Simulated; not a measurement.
# Cl_P in GaP by r²SCAN and HSE06

Cl on a P site (Cl_P) in GaP (F4̄3m), in a supercell of 54 atoms, run with r²SCAN and with HSE06, both on r²SCAN geometries. Chemical potentials are those of the pure elements in each functional. For P that is the P-rich limit. Other conditions shift all charge states alike, by an amount that depends on the compounds of Cl too. Each panel has its own valence edge at zero. The table lists the levels that lie inside the gap in both.

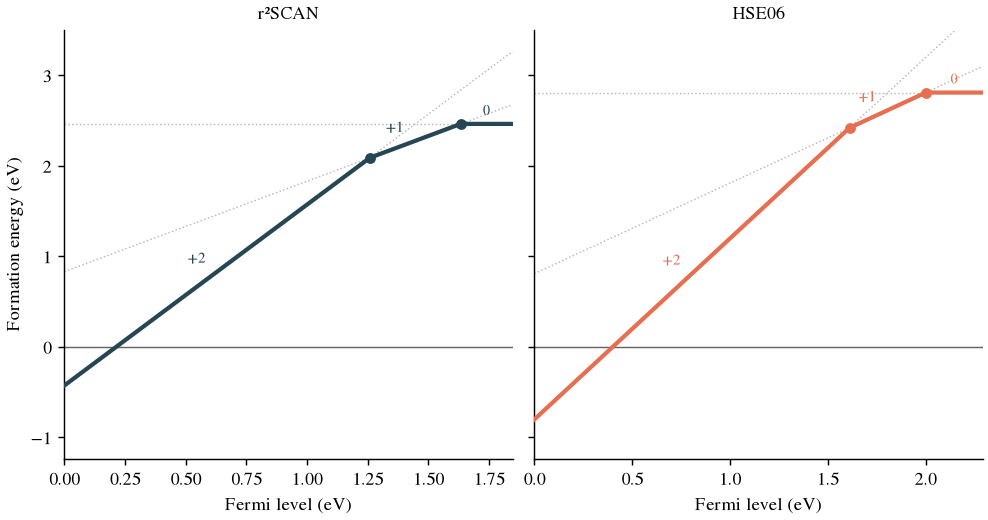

| level above the valence edge (eV) | r²SCAN | HSE06 |
| --- | --- | --- |
| ε(+2/+1) | 1.26 | 1.61 |
| ε(+1/0) | 1.63 | 2.00 |
| gap | 1.85 | 2.29 |

The gap opens from 1.85 eV in r²SCAN to 2.29 eV in HSE06. Through the gap the lowest state goes +2 → +1 → 0 in both. Of the levels inside both gaps, counted from each one's valence edge, ε(+1/0) moves the most, up by 0.37 eV. Under these conditions the neutral defect costs 2.46 eV in r²SCAN and 2.81 eV in HSE06. Charge states from +2 to −1 were run. Charges whose carriers would sit in a band of the host aren't drawn. Where a line runs below zero the crystal would take up the defect until the Fermi level has moved. Dotted lines continue the other charge states.

Unless a measurement is named, the values are calculated.

Measured cost of this study's runs, whether or not they are used above, on shared hosts:

| run | level | formula | atoms | charge | k-mesh | cutoff | hardware | runs | wall time |
| --- | --- | --- | --- | --- | --- | --- | --- | --- | --- |
| cell relaxation | r2SCAN | GaP | 2 | 0 | 9×9×9 | 500 eV | 1 × NVIDIA GB200 (shared by up to 2 runs) with 32 threads of Arm Neoverse V2 | 1 | 1.9 s |
| SCF | r2SCAN | GaP | 2 to 54 | 0 | 1×1×1 to 9×9×9 | 500 eV | 1 × NVIDIA GB200 (shared by up to 2 runs) with 32 threads of Arm Neoverse V2 | 3 | 1.5 to 2.1 s each |
| relaxation of atoms | r2SCAN, spin-polarised | Ga27P26Cl | 54 | -1 to +1 | 2×2×2 | 500 eV | 1 × NVIDIA GB200 (shared by up to 2 runs) with 32 threads of Arm Neoverse V2 | 2 | 21 to 30 s each |
| relaxation of atoms | r2SCAN | Ga27P26Cl; GaP | 2 to 54 | 0 to +2 | 2×2×2 to 6×6×6 | 500 eV | 1 × NVIDIA GB200 (shared by up to 2 runs) with 32 threads of Arm Neoverse V2 | 3 | 3 to 12 s each |
| SCF and fields at the nuclei, from a saved state | r2SCAN, spin-polarised | Ga27P26Cl | 54 | -1 to +1 | 2×2×2 | 500 eV | 1 × NVIDIA GB200 (shared by up to 2 runs) with 32 threads of Arm Neoverse V2 | 2 | 7.1 to 7.7 s each |
| SCF, from a saved state | r2SCAN | Ga27P26Cl | 54 | 0 to +2 | 2×2×2 | 500 eV | 1 × NVIDIA GB200 (shared by up to 2 runs) with 32 threads of Arm Neoverse V2 | 2 | 2.8 to 3.4 s each |
| SCF and bands | r2SCAN | GaP | 2 | 0 | 6×6×6 | 500 eV | 1 × NVIDIA GB200 (shared by up to 2 runs) with 32 threads of Arm Neoverse V2 | 1 | 2 s |
| place-levels (post-processing) | r2SCAN | Ga27P26Cl | 54 | 0 | – | – | 32 threads of Arm Neoverse V2 | 1 | 0.2 s |
| SCF and fields at the nuclei | HSE06, spin-polarised | Ga27P26Cl | 54 | -1 to +1 | 2×2×2 | 420 eV | 1 × NVIDIA GB200 (shared by up to 2 runs) with 32 threads of Arm Neoverse V2 | 2 | 51 to 76 s each |
| SCF | HSE06 | Ga27P26Cl; GaP | 2 to 54 | 0 to +2 | 2×2×2 to 6×6×6 | 420 eV | 1 × NVIDIA GB200 (shared by up to 2 runs) with 32 threads of Arm Neoverse V2 | 4 | 5.8 to 27 s each |
| place-levels (post-processing) | HSE06 | Ga27P26Cl | 54 | 0 | – | – | 32 threads of Arm Neoverse V2 | 1 | 0.24 s |

Each time is that of one step. Some steps read the files of earlier runs, which need not all be listed here.
